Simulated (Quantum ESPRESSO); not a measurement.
# HfPbO3 (Pm-3m): the double well of a soft mode

Aim: the energy of HfPbO3 (Pm-3m) along its softest mode at Γ, fitted by an even polynomial.

Main program and level: Quantum ESPRESSO 7.5; DFT LDA, scalar-relativistic, plane waves, PseudoDojo norm-conserving pseudopotentials.

### Step 1. The relaxed structure

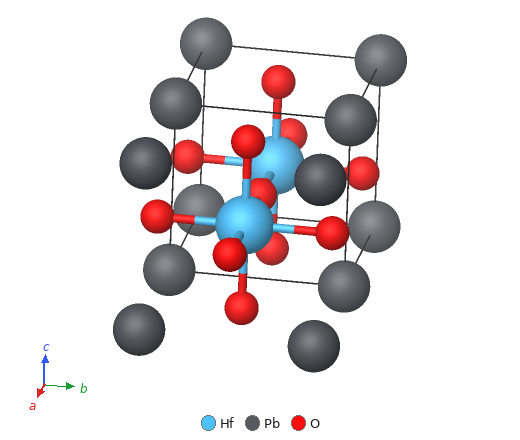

The starting structure, seen slightly off an axis (hafnium blue, lead dark grey, oxygen red). 2×1×1 cells are drawn. Some periodic images of atoms are drawn too.

As a file:

```cif
data_structure
_symmetry_space_group_name_H-M 'P 1'
_symmetry_Int_Tables_number 1
_cell_length_a 4.0633
_cell_length_b 4.0633
_cell_length_c 4.0633
_cell_angle_alpha 90.000
_cell_angle_beta 90.000
_cell_angle_gamma 90.000
_cell_volume 67.09
loop_
_atom_site_label
_atom_site_type_symbol
_atom_site_fract_x
_atom_site_fract_y
_atom_site_fract_z
_atom_site_occupancy
Hf1 Hf 0.50000 0.50000 0.50000 1
Pb2 Pb 0.00000 0.00000 0.00000 1
O3 O 0.00000 0.50000 0.50000 1
O4 O 0.50000 0.00000 0.50000 1
O5 O 0.50000 0.50000 0.00000 1
```

This is the cell after its relaxation at this level of theory, not the database cell from which that began.

### Step 2. The unstable mode

Linear response at Γ, with the sum rule, finds imaginary modes; the lowest is taken, along z where it is degenerate, and its pattern is scaled so that the atom that moves most moves by Q. Cutoff 92 Ry, k mesh 8×8×8.

What it wrote:

```text
[banners, grids, parts of the stress and lines that vanish by symmetry left out]
Program DYNMAT v.7.5
     Reading Dynamical Matrix from file g.dyn
     ...Force constants read
     ...epsilon and Z* read
     A direction for q was not specified:TO-LO splitting will be absent

     Polarizability (A^3 units)
     multiply by 0.346719 for Clausius-Mossotti correction
        30.177199    0.000000    0.000000
         0.000000   30.177199    0.000000
[...]
IR activities are in (D/A)^2/amu units

# mode   [cm-1]    [THz]      IR
    1   -119.45   -3.5810   22.8213
    2   -119.45   -3.5810   22.8213
[...]
14    596.37   17.8786   20.3475
   15    596.37   17.8786   20.3475

Electronic dielectric permittivity tensor (relative, adimensional)
[...]
... with zone-center polar mode contributions
[...]
-0.000000   25.786844    0.000000
        -0.000000    0.000000   25.786844

=------------------------------------------------------------------------------=
   JOB DONE.
=------------------------------------------------------------------------------=
[end of the log left out, with the tail of the file of modes that dynmat.x writes under the same name]
```

The mode has the frequency 119.4i cm⁻¹ and the mass m = Σ Mᵢ uᵢ² = 56.02 u for this scaling.

```
atom      x      y       z
 Hf1  0.000  0.000  -0.126
 Pb2  0.000  0.000   0.296
  O3  0.000  0.000  -1.000
  O4  0.000  0.000  -1.000
  O5  0.000  0.000  -0.430
```

### Step 3. Energies along the mode

Single points at fixed cell, with no other coordinate relaxed.

From the run at Q = 0.049 Å; the symmetric cell has -4802.1383 eV:

What it wrote:

```text
[banners, grids, parts of the stress and lines that vanish by symmetry left out]
[banner, memory and clock lines left out]
Program PWSCF v.7.5

[...]
kinetic-energy cutoff     =      92.0000  Ry
     charge density cutoff     =     368.0000  Ry
     scf convergence threshold =      1.0E-11
[...]
Exchange-correlation= SLA  PW   NOGX NOGC
                           (   1   4   0   0   0   0   0)
[...]
8 Sym. Ops. (no inversion) found
[...]
number of k points=    75
[...]
c_bands:  1 eigenvalues not converged
[...]
End of self-consistent calculation
[...]
highest occupied, lowest unoccupied level (ev):    10.4146   12.8206
!    total energy              =    -352.95090768 Ry
[...]
convergence has been achieved in  16 iterations
[...]
atom    1 type  1   force =     0.00000000    0.00000000   -0.00233083
     atom    2 type  2   force =     0.00000000    0.00000000    0.00605906
     atom    3 type  3   force =     0.00000000    0.00000000   -0.00153089
     atom    4 type  3   force =     0.00000000    0.00000000   -0.00153089
     atom    5 type  3   force =     0.00000000    0.00000000   -0.00066644
     Total force =     0.006876     Total SCF correction =     0.000000

     XML data file, charge density, pseudopotentials, collected wavefunctions
```

The point at Q = 0.342 Å is held back.

```
Q (Å)  energy change (meV/cell)
    0                      0.00
0.049                     -3.48
0.098                    -13.31
0.147                    -27.74
0.196                    -44.05
0.244                    -58.47
0.293                    -67.62
0.342                         ?
0.391                    -51.11
 0.44                    -15.96
```

### Step 4. The fit

Least squares on E = a Q² + b Q⁴ + c Q⁶ gives a = -1452 meV/Å², b = 8237 meV/Å⁴ and c = -6005 meV/Å⁶. The minimum lies at Q = 0.314 Å, 68.9 meV a cell below the symmetric structure.

The curvature at Q = 0 is m ω² = 2a, so ω = 521.47 √(2a/m) cm⁻¹ with a in eV/Å² and m in u: 118.7i cm⁻¹, against 119.4i from linear response. At Q = 0.342 Å the fit predicts -66.79 meV.

### Step 5. The point that was held back

What it wrote:

```text
[banners, grids, parts of the stress and lines that vanish by symmetry left out]
[banner, memory and clock lines left out]
Program PWSCF v.7.5

[...]
kinetic-energy cutoff     =      92.0000  Ry
     charge density cutoff     =     368.0000  Ry
     scf convergence threshold =      1.0E-11
[...]
Exchange-correlation= SLA  PW   NOGX NOGC
                           (   1   4   0   0   0   0   0)
[...]
8 Sym. Ops. (no inversion) found
[...]
number of k points=    75
[...]
End of self-consistent calculation
[...]
highest occupied, lowest unoccupied level (ev):    10.5036   12.7342
!    total energy              =    -352.95555599 Ry
[...]
convergence has been achieved in  17 iterations
[...]
atom    1 type  1   force =     0.00000000    0.00000000   -0.03491165
     atom    2 type  2   force =     0.00000000    0.00000000    0.01788570
     atom    3 type  3   force =     0.00000000    0.00000000    0.00729066
     atom    4 type  3   force =     0.00000000    0.00000000    0.00729066
     atom    5 type  3   force =     0.00000000    0.00000000    0.00244463
     Total force =     0.040633     Total SCF correction =     0.000001

     XML data file, charge density, pseudopotentials, collected wavefunctions
```

It lies at -66.72 meV, 0.07 meV from the prediction.

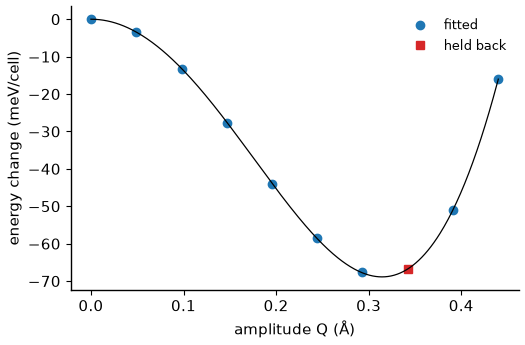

Energy along the mode, with the fit.

### Step 6. Outcome

| Property | Result |
| --- | --- |
| depth of the well | 68.9 meV a cell |
| amplitude at the minimum | 0.31 Å |

What this shows: Along this mode HfPbO3 (Pm-3m) gains 68.9 meV a cell at Q = 0.31 Å, which is 2.66 times k_BT at 300 K. The curvature of the fit and the linear response differ by 1 % in frequency. Strain and the other modes were held fixed; relaxing them can only deepen the well. A depth for one cell is no transition temperature: that needs the coupling between cells.

Measured cost of this study's runs, whether or not they are used above (LDA, HfPbO3, 5 atoms, k-mesh 8×8×8, cutoff 92 Ry), on shared hosts:

| program | run | hardware | runs | wall time |
| --- | --- | --- | --- | --- |
| Quantum ESPRESSO's pw.x | SCF | 4 MPI ranks of Arm Neoverse V1 | 10 | 53 to 90 s each |
| Quantum ESPRESSO's ph.x | phonons by linear response | 4 MPI ranks of Arm Neoverse V1 | 1 | 25 min |
| Quantum ESPRESSO's dynmat.x | zone-centre modes, IR and Raman | 1 thread of Arm Neoverse V1 | 1 | 0.46 s |

Each time is that of one step. Some steps read the files of earlier runs, which need not all be listed here.

[Host names and launcher messages were left out of these logs when they were recorded.]

[Logs are printed without paths, hosts, clocks, repeated set-up lines and the standing remarks that a program may print on its own settings, such as how far it seeks lower states.]

[Hosts, paths, dates, database ids (printed as entryN), source tags and the programs' standing remarks are cut or masked in the printed files.]
